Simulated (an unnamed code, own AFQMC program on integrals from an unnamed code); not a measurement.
# BNH4 (singlet): quantum Monte Carlo beside coupled cluster at scale of all distances = 0.897, 6-31G

Aim: compute BNH4 (singlet) with auxiliary-field quantum Monte Carlo on the same integrals as coupled cluster, and set the energies side by side.

Method: 6-31G, frozen cores; program: unnamed code, Gaussian basis, and an in-house AFQMC program on its integrals; all values are calculated.

To be run: PBE (unrestricted); r2SCAN (unrestricted); PBE0 (unrestricted); B3LYP (unrestricted); wB97M-V (unrestricted); B2PLYP (unrestricted); CCSD(T) on RHF; CCSDT(Q) on RHF; Phaseless AFQMC, CISD trial on RHF; Phaseless AFQMC, single-determinant trial on RHF; Free-projection AFQMC, CISD trial on RHF; Phaseless AFQMC, CID trial on RHF; UHF.

6 further runs of the same task are left out: 6 that didn't finish.

## 1. What is computed

The geometry derives from a PBE0/def2-TZVP stationary point (not a proven minimum). All distances are scaled together.

6 atoms, charge 0, spin multiplicity 1.

Atoms are counted from 1 here; the program's logs count them from 0.

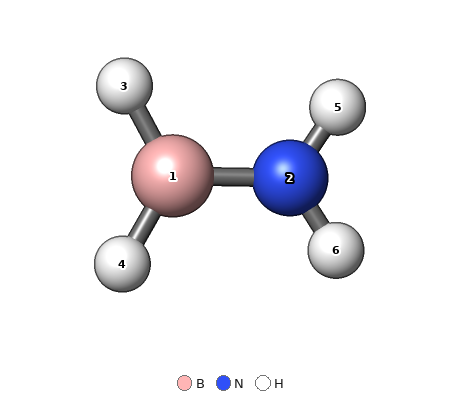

The structure; boron pink, nitrogen blue, hydrogen white; atoms are numbered from 1 in the order of the file.

Geometry (Å):

```xyz
6
charge 0, multiplicity 1
B     0.0000    0.0000    0.6881
N     0.0000    0.0000   -0.5542
H     0.0000    0.9391    1.2088
H     0.0000   -0.9391    1.2088
H     0.0000    0.7547   -1.0487
H     0.0000   -0.7547   -1.0487
```

## 2. PBE (unrestricted)

The input, in.yaml:

```yaml
crystal:
  periodic: [false, false, false]
  atoms:
    - {symbol: B, position_ang: [0.000000, 0.000000, 0.688138]}
    - {symbol: N, position_ang: [0.000000, 0.000000, -0.554180]}
    - {symbol: H, position_ang: [0.000000, 0.939073, 1.208771]}
    - {symbol: H, position_ang: [0.000000, -0.939073, 1.208771]}
    - {symbol: H, position_ang: [0.000000, 0.754692, -1.048659]}
    - {symbol: H, position_ang: [0.000000, -0.754692, -1.048659]}
basis:
  gaussian: {orbitals: 6-31G}
magnetization: {spin_polarized: true, initial_magnetization: 0}
hamiltonian: {xc: {name: PBE}}
output: {orbitals: {seedname: orbitals}}
```

Command:

```sh
$ dft run in.yaml --threads 1 --pin off --events-out ev --progress --plain --max-ram 1382MiB
```

The program printed:

```text
Functional definition: PBE
  name "PBE"
  cite "Perdew, Burke & Ernzerhof, Phys. Rev. Lett. 77, 3865 (1996) doi:10.1103/PhysRevLett.77.3865"
  parent pbe
  parameter kappa = 0.804
  parameter beta = 0.06672455060314922
  exchange = pbe_x(kappa = kappa, mu = beta*pi^2/3)
  correlation = pbe_c(beta = beta)
386 factors; integrals over basis functions are off by at most 2.0e-4 eV
mean field evaluation 1: about -2219.2288 eV, gradient 4.1e1 eV
mean field evaluation 2: about -2208.6928 eV, gradient 6.2e1 eV
mean field evaluation 4: about -2226.4237 eV, gradient 2.0e0 eV
mean field evaluation 8: about -2226.4365 eV, gradient 1.3e-2 eV
mean field -2226.43646020 eV, -81.8200307794 hartree, gradient 6.2e-5 eV, S^2 0.000000; 0 other end points of the search recorded, 0 dependent functions left out
reference -2226.43648085 eV, -81.8200315383 hartree; 8, 8 occupied and 18, 18 virtual orbitals, 386 factors
Total energy: -2226.43648085 eV, -81.8200315383 hartree
```

Wall time 0.45 s (1 thread of Intel Xeon Platinum 8488C (Sapphire Rapids), shared host).

From the report: ⟨S²⟩ of the determinant 0.000 (pure singlet: 0.00).

## 3. r2SCAN (unrestricted)

in.yaml: that of step 2 with these lines changed.

```diff
@@ -12,3 +12,2 @@
 magnetization: {spin_polarized: true, initial_magnetization: 0}
-hamiltonian: {xc: {name: PBE}}
-output: {orbitals: {seedname: orbitals}}
+hamiltonian: {xc: {name: r2SCAN}}
```

The command is unchanged.

The program printed:

```text
Functional definition: r2SCAN
  name "r2SCAN"
  cite "Furness, Kaplan, Ning, Perdew & Sun, J. Phys. Chem. Lett. 11, 8208 (2020) doi:10.1021/acs.jpclett.0c02405"
  cite "Furness, Kaplan, Ning, Perdew & Sun, J. Phys. Chem. Lett. 11, 9248 (2020) doi:10.1021/acs.jpclett.0c03077"
  parent r2scan
  parameter k0 = 0.174
  parameter k1 = 0.065
  parameter a1 = 4.9479
  exchange = r2scan_x(k0 = k0, k1 = k1, a1 = a1)
  correlation = r2scan_c
386 factors; integrals over basis functions are off by at most 2.0e-4 eV
mean field evaluation 1: about -2222.4709 eV, gradient 3.8e1 eV
mean field evaluation 2: about -2217.6872 eV, gradient 4.9e1 eV
mean field evaluation 4: about -2228.3152 eV, gradient 9.6e-1 eV
mean field evaluation 8: about -2228.3131 eV, gradient 6.5e-4 eV
mean field -2228.31313722 eV, -81.8889973880 hartree, gradient 4.8e-5 eV, S^2 0.000000; 0 other end points of the search recorded, 0 dependent functions left out
reference -2228.31314250 eV, -81.8889975820 hartree; 8, 8 occupied and 18, 18 virtual orbitals, 386 factors
Total energy: -2228.31314250 eV, -81.8889975820 hartree
```

It took 0.84 s on 1 thread of Intel Xeon Platinum 8488C (Sapphire Rapids), shared host.

From the report: ⟨S²⟩ of the determinant 0.000 (pure singlet: 0.00).

## 4. PBE0 (unrestricted)

in.yaml: that of step 3 with these lines changed.

```diff
@@ -12,2 +12,3 @@
 magnetization: {spin_polarized: true, initial_magnetization: 0}
-hamiltonian: {xc: {name: r2SCAN}}
+hamiltonian: {xc: {name: PBE0}}
+output: {orbitals: {seedname: orbitals}}
```

The command is unchanged.

The program printed:

```text
Functional definition: PBE0
  name "PBE0"
  cite "Adamo & Barone, J. Chem. Phys. 110, 6158 (1999) doi:10.1063/1.478522"
  cite "Perdew, Burke & Ernzerhof, Phys. Rev. Lett. 77, 3865 (1996) doi:10.1103/PhysRevLett.77.3865"
  parent pbe
  parameter a = 0.25
  parameter kappa = 0.804
  parameter beta = 0.06672455060314922
  exchange = (1 - a)*pbe_x(kappa = kappa, mu = beta*pi^2/3) + a*exact_x
  correlation = pbe_c(beta = beta)
386 factors; integrals over basis functions are off by at most 2.0e-4 eV
mean field evaluation 1: about -2222.4605 eV, gradient 3.3e1 eV
mean field evaluation 2: about -2221.0465 eV, gradient 3.8e1 eV
mean field evaluation 4: about -2226.9837 eV, gradient 5.2e-1 eV
mean field evaluation 8: about -2226.9774 eV, gradient 5.1e-4 eV
mean field -2226.97743804 eV, -81.8399113484 hartree, gradient 4.8e-5 eV, S^2 0.000000; 0 other end points of the search recorded, 0 dependent functions left out
reference -2226.97745330 eV, -81.8399119092 hartree; 8, 8 occupied and 18, 18 virtual orbitals, 386 factors
Total energy: -2226.97745330 eV, -81.8399119092 hartree
```

Run time: 0.45 s. Hardware: 1 thread of Intel Xeon Platinum 8488C (Sapphire Rapids), shared host.

From the report: ⟨S²⟩ of the determinant 0.000 (pure singlet: 0.00).

## 5. B3LYP (unrestricted)

in.yaml: that of step 4 with these lines changed.

```diff
@@ -12,3 +12,2 @@
 magnetization: {spin_polarized: true, initial_magnetization: 0}
-hamiltonian: {xc: {name: PBE0}}
-output: {orbitals: {seedname: orbitals}}
+hamiltonian: {xc: {name: B3LYP}}
```

Launched as before.

The program printed (excerpt; [...] marks lines left out):

```text
Functional definition: B3LYP
  name "B3LYP"
  cite "Stephens, Devlin, Chabalowski & Frisch, J. Phys. Chem. 98, 11623 (1994) doi:10.1021/j100096a001"
  cite "Becke, Phys. Rev. A 38, 3098 (1988) doi:10.1103/PhysRevA.38.3098"
  cite "Lee, Yang & Parr, Phys. Rev. B 37, 785 (1988) doi:10.1103/PhysRevB.37.785"
  cite "Vosko, Wilk & Nusair, Can. J. Phys. 58, 1200 (1980) doi:10.1139/p80-159"
[...]
386 factors; integrals over basis functions are off by at most 2.0e-4 eV
[...]
mean field -2230.10395066 eV, -81.9548085680 hartree, gradient 4.9e-5 eV, S^2 0.000000; 0 other end points of the search recorded, 0 dependent functions left out
reference -2230.10411558 eV, -81.9548146288 hartree; 8, 8 occupied and 18, 18 virtual orbitals, 386 factors
Total energy: -2230.10411558 eV, -81.9548146288 hartree
```

Run time: 0.48 s. Hardware: 1 thread of Intel Xeon Platinum 8488C (Sapphire Rapids), shared host.

From the report: ⟨S²⟩ of the determinant 0.000 (pure singlet: 0.00).

## 6. wB97M-V (unrestricted)

in.yaml: that of step 5 with these lines changed.

```diff
@@ -12,2 +12,3 @@
 magnetization: {spin_polarized: true, initial_magnetization: 0}
-hamiltonian: {xc: {name: B3LYP}}
+hamiltonian: {xc: {name: wB97M-V}}
+output: {orbitals: {seedname: orbitals}}
```

Launched as before.

The program printed (excerpt; [...] marks lines left out):

```text
Functional definition: wB97M-V
  name "wB97M-V"
  cite "Mardirossian & Head-Gordon, J. Chem. Phys. 144, 214110 (2016) doi:10.1063/1.4952647"
  cite "Becke, J. Chem. Phys. 107, 8554 (1997) doi:10.1063/1.475007"
  cite "Vydrov & Van Voorhis, J. Chem. Phys. 133, 244103 (2010) doi:10.1063/1.3521275"
  # Of w^i u^j: cxij and so on, Table III.
[...]
  gx(w, u) = 1 - cx + cx01*u + cx10*w
  gss(w, u) = css00 + css04*u^4 + css10*w + css20*w^2 + css43*w^4*u^3
  gos(w, u) = cos00 + cos10*w + (cos20 + cos21*u)*w^2 + (cos60 + cos61*u)*w^6
[...]
      + integral(e_c_pw_mod_opposite_spin*gos(b97_w_opposite, b97_u_opposite)) + vv10(b, c)
386 factors; integrals over basis functions are off by at most 2.0e-4 eV
130 factors; integrals over basis functions are off by at most 3.8e-6 eV
[...]
mean field -2228.54952359 eV, -81.8976844268 hartree, gradient 1.9e-5 eV, S^2 0.000000; 0 other end points of the search recorded, 0 dependent functions left out
reference -2228.54954514 eV, -81.8976852187 hartree; 8, 8 occupied and 18, 18 virtual orbitals, 386 factors
Total energy: -2228.54954514 eV, -81.8976852187 hartree
```

Wall time 1.5 s (1 thread of Intel Xeon Platinum 8488C (Sapphire Rapids), shared host).

From the report: ⟨S²⟩ of the determinant 0.000 (pure singlet: 0.00).

## 7. B2PLYP (unrestricted)

in.yaml: that of step 6 with these lines changed.

```diff
@@ -12,3 +12,3 @@
 magnetization: {spin_polarized: true, initial_magnetization: 0}
-hamiltonian: {xc: {name: wB97M-V}}
-output: {orbitals: {seedname: orbitals}}
+hamiltonian: {xc: {name: B2PLYP}}
+correlation: {electrons: outside_noble_gas}
```

Launched as before.

The program printed (excerpt; [...] marks lines left out):

```text
Functional definition: B2PLYP
  name "B2PLYP"
  cite "Grimme, J. Chem. Phys. 124, 034108 (2006) doi:10.1063/1.2148954"
  cite "Becke, Phys. Rev. A 38, 3098 (1988) doi:10.1103/PhysRevA.38.3098"
  cite "Lee, Yang & Parr, Phys. Rev. B 37, 785 (1988) doi:10.1103/PhysRevB.37.785"
[...]
386 factors; integrals over basis functions are off by at most 2.0e-4 eV
[...]
mean field -2224.95659776 eV, -81.7656468379 hartree, gradient 5.2e-6 eV, S^2 0.000000; 0 other end points of the search recorded, 0 dependent functions left out
2 core orbitals not correlated: weight in the atoms' cores, before any rotation towards them, 1.000 or more for the frozen orbitals, at most 0.000 for the correlated occupied ones
reference -2224.95670262 eV, -81.7656506915 hartree; 6, 6 occupied and 18, 18 virtual orbitals, 386 factors
second order -5.15176047 eV of doubles, -0.00000000 eV of singles
Total energy: -2226.34767795 eV, -81.8167680919 hartree
```

Run time: 0.54 s. Hardware: 1 thread of Intel Xeon Platinum 8488C (Sapphire Rapids), shared host.

From the report: ⟨S²⟩ of the determinant 0.000 (pure singlet: 0.00).

## 8. CCSD(T) on RHF

in.yaml: that of step 7 with these lines changed.

```diff
@@ -11,4 +11,3 @@
   gaussian: {orbitals: 6-31G}
-magnetization: {spin_polarized: true, initial_magnetization: 0}
-hamiltonian: {xc: {name: B2PLYP}}
-correlation: {electrons: outside_noble_gas}
+magnetization: {spin_polarized: false}
+correlation: {method: ccsd_t, electrons: outside_noble_gas, hamiltonian_folder: ham}
```

The command is unchanged.

The program printed (excerpt; [...] marks lines left out):

```text
Functional definition: HF
  name "HF"
  cite "Fock, Z. Phys. 61, 126 (1930) doi:10.1007/BF01340294"
  parent pbe
[...]
386 factors; integrals over basis functions are off by at most 2.0e-4 eV
[...]
mean field -2215.01945283 eV, -81.4004634975 hartree, gradient 2.7e-6 eV, S^2 0.000000; 0 other end points of the search recorded, 0 dependent functions left out
2 core orbitals not correlated: weight in the atoms' cores, before any rotation towards them, 1.000 or more for the frozen orbitals, at most 0.000 for the correlated occupied ones
reference -2215.01945283 eV, -81.4004634975 hartree; 6, 6 occupied and 18, 18 virtual orbitals, 386 factors
second order -4.18007436 eV of doubles, -0.00000000 eV of singles
cycle   1  -4.52952465 eV  change   -3.5e-1 eV  update   5.3e-2
[...]
cycle   8  -4.72864115 eV  change    7.1e-7 eV  update   5.3e-6
perturbative correction -0.07884917 eV, -0.0028976536 hartree
Total energy: -2219.82694316 eV, -81.5771355083 hartree
```

Run time: 0.33 s. Hardware: 1 thread of Intel Xeon Platinum 8488C (Sapphire Rapids), shared host.

From the report: correlation -4.8075 eV; T1 0.013; largest double amplitude 0.06.

This run also writes the integrals to the folder ham.

## 9. CCSDT(Q) on RHF

in.yaml: that of step 8 with these lines changed.

```diff
@@ -12,2 +12,2 @@
 magnetization: {spin_polarized: false}
-correlation: {method: ccsd_t, electrons: outside_noble_gas, hamiltonian_folder: ham}
+correlation: {method: ccsdt_q, electrons: outside_noble_gas}
```

Launched as before.

The program printed (excerpt; [...] marks lines left out):

```text
Functional definition: HF
  name "HF"
  cite "Fock, Z. Phys. 61, 126 (1930) doi:10.1007/BF01340294"
  parent pbe
[...]
618 factors; integrals over basis functions are off by at most 1.3e-7 eV
[...]
mean field -2215.01950841 eV, -81.4004655399 hartree, gradient 2.7e-6 eV, S^2 0.000000; 0 other end points of the search recorded, 0 dependent functions left out
2 core orbitals not correlated: weight in the atoms' cores, before any rotation towards them, 1.000 or more for the frozen orbitals, at most 0.000 for the correlated occupied ones
reference -2215.01950841 eV, -81.4004655399 hartree; 6, 6 occupied and 18, 18 virtual orbitals, 618 factors
second order -4.18013126 eV of doubles, -0.00000000 eV of singles
cycle   1  -4.52955060 eV  change   -3.5e-1 eV  update   5.8e-2
[...]
cycle  11  -4.81677244 eV  change    2.8e-7 eV  update   5.8e-7
perturbative correction -0.00663876 eV, -0.0002439700 hartree
Total energy: -2219.84291961 eV, -81.5777226320 hartree
```

Run time: 1.1 s. Hardware: 1 thread of Intel Xeon Platinum 8488C (Sapphire Rapids), shared host.

From the report: correlation -4.8234 eV; T1 0.012; largest double amplitude 0.07.

(Continued in part 2 of 2.)
